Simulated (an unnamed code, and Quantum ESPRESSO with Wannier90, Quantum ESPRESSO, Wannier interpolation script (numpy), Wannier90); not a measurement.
# RuN in the unnamed code and in Quantum ESPRESSO with Wannier90

Aim: run one cell of RuN through two programs and see how far the Hall conductivities agree.

Calculated with the unnamed code, and Quantum ESPRESSO with Wannier90; PBE, plane waves, spinors with spin–orbit coupling; Wannier interpolation.

### 1. The structure

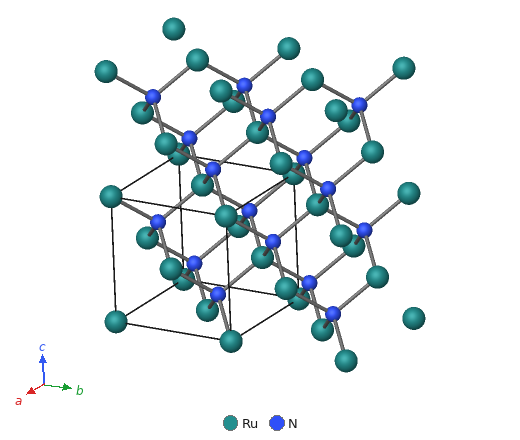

The cell as given, slightly off an axis (ruthenium teal, nitrogen blue). 1×2×2 cells are drawn. This picture shows the conventional cell, with its axes. Bonds to atoms that aren't drawn are left out. Some periodic images of atoms are drawn too.

The cell is taken from the Materials Project. The cell comes from a database of computed structures and need not be a phase that has been made.

### 2. SCF on spinors, the unnamed code

A spin Hall current needs spin–orbit coupling here, so the states are spinors from the start. The run fixes the density and the energy scale for the windows of the Wannier step. A path through the zone is solved too, as a test for the model.

input.yaml reads:

```yaml
crystal:
  lattice:
    - [0.0, 2.282137, 2.282137]
    - [2.282137, 0.0, 2.282137]
    - [2.282137, 2.282137, 0.0]
  atoms:
    - { symbol: Ru, position: [0.0, 0.0, 0.0] }
    - { symbol: "N", position: [0.75, 0.75, 0.75] }
kpoints:
  mp_grid: { grid: [8, 8, 8] }
  band_path:
    path:
      - [0.0, 0.0, 0.0]
      - [-0.5, -0.5, 0.0]
      - [-0.375, -0.375, 0.25]
      - [-0.375, 0.0, 0.375]
      - [0.0, 0.0, 0.0]
      - [0.0, 0.0, 0.5]
    npoints: 15
scf:
  occupations: { method: fermi_dirac, width: 0.05 }
  n_extra_bands: 9
  max_iter: 120
hamiltonian:
  xc: pbe
magnetization:
  noncollinear: true
  spin_orbit: true
output:
  write_bands: true
  eigenvalues: true
checkpoint:
  write: ck
```

Command:

```bash
$ dft run input.yaml --threads 2 --pin off --max-ram 6144MiB --backend cpu --events-out ev --progress --plain --runs-dir out
```

Numbers of over 12 decimals in the logs are rounded to 6 here.

The log of the run:

```text
scf.n_extra_bands = 9 over 21 filled bands (N_el = 21.0): the run solves 30 bands
Engine: dft, aarch64-unknown-linux-gnu
Pseudopotentials: kind: paw_fr
Pseudopotential: Ru, paw_fr, valence charge 16, recommended cutoff 420 eV (normal), Ru.paw#standard-fr
Pseudopotential: N, paw_fr, valence charge 5, recommended cutoff 420 eV (normal), N.paw#standard-fr
Functional definition: PBE
[...]
k-point 0: bands = [... 17 lower, 14.5623, 14.5623, 14.5623, 17.4643, 17.4643, 20.4940, 20.4940, 20.4940, ... 5 higher]
  k-point 1: bands = [... 17 lower, 14.4789, 14.4789, 14.5325, 18.0690, 18.0690, 20.0916, 20.0916, 20.3780, ... 5 higher]
  k-point 2: bands = [... 17 lower, 14.4402, 14.4402, 14.5567, 17.9927, 17.9927, 19.9535, 20.0875, 20.0928, ... 5 higher]
  k-point 28: bands = [... 17 lower, 13.5353, 14.3060, 14.5347, 15.8322, 15.8613, 17.0197, 17.1030, 18.5087, ... 5 higher]
[key lines of the parts left out:]
SCF converged after 7 iterations
Magnetization: |M| = 0.0000 μB,  M = (+0.0000, +0.0000, +0.0000) μB
Free energy (F): -6263.742299 eV
Fermi energy:    16.183003 eV
```

The job ended after 5.1 s (2 threads of Arm Neoverse V2, shared host; peak memory 0.32 GiB).

Read from the output:

| Property | Result |
| --- | --- |
| Fermi energy | 16.18 eV |

The run, held to time reversal, converged; its Fermi energy lies at 16.18 eV on this program's zero.

### 3. Wannier functions

The dense sums are done on a tight-binding model made from this coarse mesh. The frozen window covers the Fermi energy, where the model has to be best; the outer window reaches high to give the trial orbitals states to project on.

Trial orbitals: Ru 5s, Ru 4d, N 2s and N 2p (20 spinor functions). The windows are counted from the Fermi energy of the run before: outer to 14.9 eV above it, frozen to 3.0 eV.

input.yaml, the sections that differ from step 2:

```yaml
kpoints:
  mp_grid: { grid: [8, 8, 8] }
checkpoint:
  read: ck
output:
  wannier:
    kmesh: [5, 5, 5]
    projections:
      - { species: Ru, l: s, shell: 5 }
      - { species: Ru, l: d, shell: 4 }
      - { species: "N", l: s, shell: 2 }
      - { species: "N", l: p, shell: 2 }
    seedname: w
    disentanglement: { window: [-0.67, 31.14], frozen_window: [-0.67, 19.18] }
# crystal, scf, hamiltonian, magnetization: as in step 2
```

The log of the run:

```text
[...]
Crystal: 2 atoms, lattice volume = 23.771 Å³
Basis set: ecut = 420 eV, 459 PW (Γ)
Bands: 30, of which v1, the nominal top of the filled ones, is band 21 counted from 1 (20 counted from 0)
Symmetry: 24 space group operations + 24 with time reversal
[...]
k-points: 29 of 512 (time reversal used)
Projection manifold: j_resolved (fully-relativistic pseudo-atomic orbitals)
[...]
k-point 0: bands = [... 17 lower, 14.5623, 14.5623, 14.5623, 17.4643, 17.4643, 20.4940, 20.4940, 20.4940, ... 5 higher]
  k-point 1: bands = [... 17 lower, 14.4789, 14.4789, 14.5325, 18.0690, 18.0690, 20.0916, 20.0916, 20.3780, ... 5 higher]
  k-point 2: bands = [... 17 lower, 14.4402, 14.4402, 14.5567, 17.9927, 17.9927, 19.9536, 20.0875, 20.0928, ... 5 higher]
  k-point 28: bands = [... 17 lower, 13.5353, 14.3059, 14.5346, 15.8322, 15.8613, 17.0196, 17.1029, 18.5087, ... 5 higher]
[key lines of the parts left out:]
SCF converged after 3 iterations
Magnetization: |M| = 0.0000 μB,  M = (+0.0000, +0.0000, +0.0000) μB
Free energy (F): -6263.742299 eV
Fermi energy:    16.182993 eV
```

The job ended after 5.2 s (2 threads; peak memory 0.39 GiB; 9.5 s of CPU time).

The run wrote the overlaps, projections and energies for the next step.

### 4. Berry-phase sums

Now the model is summed over the zone. Several meshes show the convergence; the finer ones use the symmetry of the state to skip equivalent points.

A script picks the subspace from the projections, lowers the spread by a short descent, and takes spin and orbital operators from the orthonormalised projections. Pairs of states closer than 0.02 eV are damped in the spin and orbital sums (the key broadening serves the optics alone). Meshes are rounded to multiples of the Wannier mesh, and the results are averaged over the point group, which imposes its zeros and equalities. The tops of the windows are set anew from the energies on the Wannier mesh. 

berry.in reads:

```
seed = w
model = projections
fermi_energy = 16.18300
temperature = 100
threads = 2
electrons = 13
meshes = 35 35 35  80 80 80  120 120 120
reduce_mesh = true
outer_window = -0.67 30.41
frozen_window = -0.67 19.18
subspace_iterations = 15
spread_steps = 150
start = atomic
broadening = 0.1
plane = -0.5 -0.0 -0.5  1 0 0  0 0 1
plane_points = 61
node_window = 0.2
node_mesh = 14
bands_file = bands.tsv
path = 0 0 0  -0.5 -0.5 0  -0.375 -0.375 0.25  -0.375 0 0.375  0 0 0  0 0 0.5
check_window = 1.5
```

Command:

```bash
$ python berry.py berry.in
```

The log of the run:

```text
Wannier interpolation of Berry-phase quantities

 bands 34, functions 20, k-points 125 (5 5 5), neighbours 8
 states in the outer window: 20 to 25; frozen: 12 to 18
 subspace: Omega_I = 17.7606 A^2 after 15 iterations; least singular value of the projections 2.68e-01; spread descent 19 steps; share on the trial orbitals 0.9903
 total spread 22.3244 A^2
   n      centre (A)                     spread (A^2)
   1    0.0000    0.0000    0.0000     3.3006
   2    0.0000    0.0000    0.0000     3.3006
   3    0.0000    0.0000    0.0000     0.8786
   4    0.0000    0.0000    0.0000     0.8786
   5    0.0000    0.0000    0.0000     0.9325
   6    0.0000    0.0000    0.0000     0.9325
[...]
sums are averaged over 48 operations of the point group (24 with time reversal)
 Fermi level of the model for 13 electrons at 100 K: 16.1618 eV (-21 meV from the typed one)

 bands on the path within 1.5 eV of the Fermi level: miss against the run's own, r.m.s. 8.1 meV, largest 20 meV (635 levels)
 model ready after 6 s

 anomalous Hall conductivity at the Fermi level (S/cm)
   mesh            T = 0: yz          zx          xy    |  T: yz          zx          xy       seconds   points summed
   35   35   35          0.0         0.0         0.0  |         0.0         0.0         0.0      15.4     42875
   80   80   80          0.0         0.0         0.0  |         0.0         0.0         0.0       6.7     18125
  120  120  120          0.0         0.0         0.0  |         0.0         0.0         0.0      18.2     51625
 mesh 35 35 35: spin Hall z:xy x:yz y:zx     -29.8     -29.8     -29.8; orbital    1929.7    1929.7    1929.7; Nernst   0.000   0.000   0.000
 mesh 80 80 80: spin Hall z:xy x:yz y:zx     -42.3     -42.3     -42.3; orbital    1931.5    1931.5    1931.5; Nernst   0.000   0.000   0.000
 mesh 120 120 120: spin Hall z:xy x:yz y:zx     -32.1     -32.1     -32.1; orbital    1930.6    1930.6    1930.6; Nernst   0.000   0.000   0.000
 largest part removed by the averaging on the shifted mesh 35 35 35 (noise of model and mesh): ahc 86, shc 47, ohc 6

 at the Fermi level, T = 100 K: states below 13.000, density of states 1.250 /eV a cell
[...]
plasma energies xx yy zz (eV):    5.707    5.707    5.707
[...]
spin Hall conductivity ((hbar/e) S/cm); rows current, columns field
   x         0.0        0.0        0.0
             0.0        0.0      -32.1
             0.0       32.1        0.0
   y         0.0        0.0       32.1
             0.0        0.0        0.0
           -32.1        0.0        0.0
   z         0.0      -32.1        0.0
            32.1        0.0        0.0
             0.0        0.0        0.0
 orbital (atom-centred) Hall conductivity ((hbar/e) S/cm); rows current, columns field
   x         0.0        0.0        0.0
             0.0        0.0     1930.6
             0.0    -1930.6        0.0
   y         0.0        0.0    -1930.6
             0.0        0.0        0.0
          1930.6        0.0        0.0
   z         0.0     1930.6        0.0
         -1930.6        0.0        0.0
             0.0        0.0        0.0
[...]
curvature map on 61 x 61 points: largest |Omega| x y z (A^2)        9.3        0.3        9.3

 touching points of neighbouring bands within 0.2 eV: 29 found (4 s; the search isn't exhaustive)
    k (fractional)              lower band  E-EF (eV)  Chern number
  -0.1311  -0.1311   0.2967       13      -0.066 line or unresolved
   0.4345   0.4345   0.2851       13      -0.106 line or unresolved
  -0.3867   0.0002   0.0000       13       0.059 line or unresolved
   0.0002  -0.3867   0.0000       13       0.059 line or unresolved
   0.1567   0.1567  -0.2808       13      -0.126 line or unresolved
  -0.1102  -0.4210   0.0000       13      -0.031 line or unresolved
  -0.4210  -0.1102   0.0000       13      -0.031 line or unresolved
   0.1573   0.4378   0.0000       13      -0.127 line or unresolved
   0.4378   0.1573   0.0000       13      -0.127 line or unresolved
   0.0799   0.0799  -0.3322       13       0.005 line or unresolved
  -0.1708   0.2473  -0.4181       13      -0.141 line or unresolved
   0.2473  -0.1708  -0.4181       13      -0.141 line or unresolved
  -0.4231   0.2427  -0.1805       13      -0.164 line or unresolved
   0.2427  -0.4231  -0.1805       13      -0.164 line or unresolved
  -0.4232  -0.1804   0.2428       13      -0.165 line or unresolved
  -0.1804  -0.4232   0.2428       13      -0.165 line or unresolved
  -0.2473   0.3345  -0.4181       13      -0.141 line or unresolved
   0.3345  -0.2473  -0.4181       13      -0.141 line or unresolved
  -0.4231  -0.2427   0.3342       13      -0.164 line or unresolved
  -0.2427  -0.4231   0.3342       13      -0.164 line or unresolved
   0.3339  -0.4232  -0.2428       13      -0.165 line or unresolved
  -0.4232   0.3339  -0.2428       13      -0.165 line or unresolved
  -0.3492  -0.3492   0.3359       13       0.196 line or unresolved
  -0.3345   0.2473   0.4181       13      -0.141 line or unresolved
   0.2473  -0.3345   0.4181       13      -0.141 line or unresolved
   0.2427   0.4231  -0.3342       13      -0.164 line or unresolved
   0.4231   0.2427  -0.3342       13      -0.164 line or unresolved
  -0.3339   0.4232   0.2428       13      -0.165 line or unresolved
   0.4232  -0.3339   0.2428       13      -0.165 line or unresolved

 done after 52 s
```

Wall time 53 s (2 threads); peak memory 0.25 GiB; 96 s of CPU time.

Counting electrons on the dense mesh moves the Fermi energy by -21 meV from the typed one; the mesh and smearing of the self-consistent run and the miss of the model all enter. All sums of the script use the moved value.

The model follows the run's bands within 1.5 eV of the Fermi energy to 8.1 meV r.m.s. and 20 meV at worst, inside the 50 and 400 meV that were set as limits.

On the meshes from coarse to fine the spin Hall component z:xy at 100 K reads -30, -42 and -32 (hbar/e) S/cm. The last step changes it by about 32 %, so the sum is not converged.

T = 100 K, mesh [120, 120, 120]. The spin Hall conductivity, z:xy = x:yz = y:zx by shift of the Fermi energy, zero at the neutral filling:

```tsv
shift of the Fermi energy (eV)	spin Hall conductivity, z:xy = x:yz = y:zx ((hbar/e) S/cm)
-1.50	-796
-1.25	-831
-1.00	-80.3
-0.75	-68.1
-0.50	17.8
-0.25	293
0.00	-32.1
0.25	-195
0.50	-174
0.75	24.8
1.00	372
1.25	618
1.50	699
```

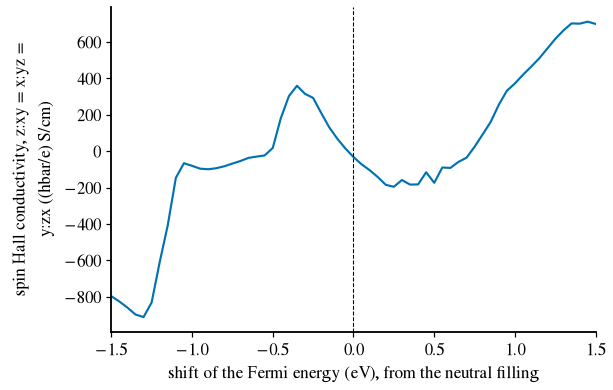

Spin Hall conductivity, z:xy = x:yz = y:zx against shift of the Fermi energy.

### 5. SCF on spinors, Quantum ESPRESSO

The second program starts from the same cell.

scf.in reads:

```
&control
  calculation = 'scf', prefix = 'w', outdir = './tmp', pseudo_dir = './pseudo'
/
&system
  ibrav = 0, nat = 2, ntyp = 2
  ecutwfc = 71
  occupations = 'smearing', smearing = 'fd', degauss = 0.003675
  nbnd = 31
  noncolin = .true., lspinorb = .true.
/
&electrons
  conv_thr = 1e-09, mixing_beta = 0.4, mixing_mode = 'plain', electron_maxstep = 100
/
CELL_PARAMETERS angstrom
 0.00000000 2.28213700 2.28213700
 2.28213700 0.00000000 2.28213700
 2.28213700 2.28213700 0.00000000
ATOMIC_SPECIES
 Ru 1.0 Ru.upf
 N 1.0 N.upf
ATOMIC_POSITIONS crystal
 Ru 0.00000000 0.00000000 0.00000000
 N 0.75000000 0.75000000 0.75000000
K_POINTS automatic
 8 8 8 0 0 0
```

Command:

```bash
$ OMP_NUM_THREADS=1 mpirun -n 2 pw.x -nk 2 -in scf.in > scf.out
```

The log of the run:

```text
[excerpt: banner, timings and solver notes left out]
Program PWSCF v.7.5 starts
     bravais-lattice index     =            0
     lattice parameter (alat)  =       6.0990  a.u.
     unit-cell volume          =     160.4175 (a.u.)^3
     number of atoms/cell      =            2
     number of atomic types    =            2
     number of electrons       =        21.00
     number of Kohn-Sham states=           31
[...]
Called by electrons:
     Called by c_bands:
     Called by *egterg:
     Called by h_psi:
     General routines
     Parallel routines
=------------------------------------------------------------------------------=
   JOB DONE.
=------------------------------------------------------------------------------=
=------------------------------------------------------------------------------=
   JOB DONE.
=------------------------------------------------------------------------------=
[key lines of the parts left out:]
!    total energy              =    -222.86138163 Ry
the Fermi energy is    16.2985 ev
convergence has been achieved in   9 iterations
```

Numbers from this step:

- Fermi energy: 16.30 eV

The run, held to time reversal, converged; its Fermi energy lies at 16.30 eV on this program's zero.

### 6. Non-self-consistent run

This interface needs every point of a uniform mesh, without symmetry, and many empty states for the outer window.

nscf.in reads:

```
&control
  calculation = 'nscf', prefix = 'w', outdir = './tmp', pseudo_dir = './pseudo', verbosity = 'low'
/
&system
  ibrav = 0, nat = 2, ntyp = 2
  ecutwfc = 71
  occupations = 'smearing', smearing = 'fd', degauss = 0.003675
  nbnd = 40
  noncolin = .true., lspinorb = .true.
  nosym = .true., noinv = .true.
/
&electrons
  conv_thr = 1e-09, mixing_beta = 0.4, mixing_mode = 'plain', electron_maxstep = 100, diago_full_acc = .true.
/
CELL_PARAMETERS angstrom
 0.00000000 2.28213700 2.28213700
 2.28213700 0.00000000 2.28213700
 2.28213700 2.28213700 0.00000000
ATOMIC_SPECIES
 Ru 1.0 Ru.upf
 N 1.0 N.upf
ATOMIC_POSITIONS crystal
 Ru 0.00000000 0.00000000 0.00000000
 N 0.75000000 0.75000000 0.75000000
K_POINTS crystal
125
 0.0000000000 0.0000000000 0.0000000000 0.00800000
 0.0000000000 0.0000000000 0.2000000000 0.00800000
 0.0000000000 0.0000000000 0.4000000000 0.00800000
 ... (the rest of the uniform mesh)
```

Command:

```bash
$ OMP_NUM_THREADS=1 mpirun -n 2 pw.x -nk 2 -in nscf.in > nscf.out
```

The log of the run:

```text
[excerpt: banner, timings and solver notes left out]
[banner, memory and clock lines left out]
     bravais-lattice index     =            0
     lattice parameter (alat)  =       6.0990  a.u.
     unit-cell volume          =     160.4175 (a.u.)^3
     number of atoms/cell      =            2
     number of atomic types    =            2
     number of electrons       =        21.00
     number of Kohn-Sham states=           40
     kinetic-energy cutoff     =      71.0000  Ry
     charge density cutoff     =     284.0000  Ry
[...]
Dense  grid:    12939 G-vectors     FFT dimensions: (  36,  36,  36)
     The potential is recalculated from file :
     ./tmp/w.save/charge-density
     Starting wfcs are   28 randomized atomic wfcs +   12 random wfcs
     Band Structure Calculation
     End of band structure calculation
     Number of k-points >= 100: set verbosity='high' to print the bands.
     the Fermi energy is    16.2723 ev
     (compare with:    16.2985 eV, computed in scf)
     XML data file, pseudopotentials, collected wavefunctions
```

### 7. The interface to Wannier90

Overlaps between neighbouring points give spreads and the position operator; the spin matrices serve the spin current.

pw2wan.in reads:

```
&inputpp
  outdir = './tmp', prefix = 'w', seedname = 'w'
  write_mmn = .true., write_amn = .true., write_spn = .true., spn_formatted = .true.
/
```

Command:

```bash
$ OMP_NUM_THREADS=1 mpirun -n 2 pw2wannier90.x -in pw2wan.in > pw2wannier90.out
```

The log of the run:

```text
[excerpt: banner, timings and solver notes left out]
[banner, memory and clock lines left out]
     Reading nscf_save data
     ./tmp/w.save/
     IMPORTANT: XC functional enforced from input :
     Exchange-correlation= PBE
                           (   1   4   3   4   0   0   0)
     Any further DFT definition will be discarded
     Please, verify this is what you really want
     Reading collected, re-writing distributed wavefunctions
      Spin CASE ( non-collinear )
  Wannier mode is: standalone
  -----------------
  *** Reading nnkp
  -----------------
[...]
0.000000    0.000000    0.000000  2  1  1    1.000000
[... cut ...]
  *** Compute  A projections
  Number of local k points =      125
  AMN calculated
  ---------------
  *** Compute  M
  ---------------
  Number of local k points =      125
  MMN calculated
  ------------------
  *** Compute  Spin
  ------------------
  Number of local k points =      125
  SPIN calculated
  *** Orbital terms are not computed
  *** SHC terms are not computed
  ----------------
  *** Write bands
  ----------------
  *** Plot info is not printed
  *** Parity info is not printed
  ------------
  *** Stop pp
  ------------
     Internal routines:
     Internal routines:
```

(Part 1 of 2 ends here.)

[Logs and program files are shortened in this print: banners, set-up blocks, solver, clock and traceback lines can be left out without a mark of their own.]

[Logs are printed without paths, hosts, clocks, repeated set-up lines and the standing remarks that a program may print on its own settings, such as how far it seeks lower states.]

[Hosts, paths, dates, database ids (printed as entryN), source tags and the programs' standing remarks are cut or masked in the printed files.]

[Where a cell is said to come from a database of computed structures, the database is the Materials Project.]

[Lattice constants of own cells that a recipe calls measured were typed without a cited source.]
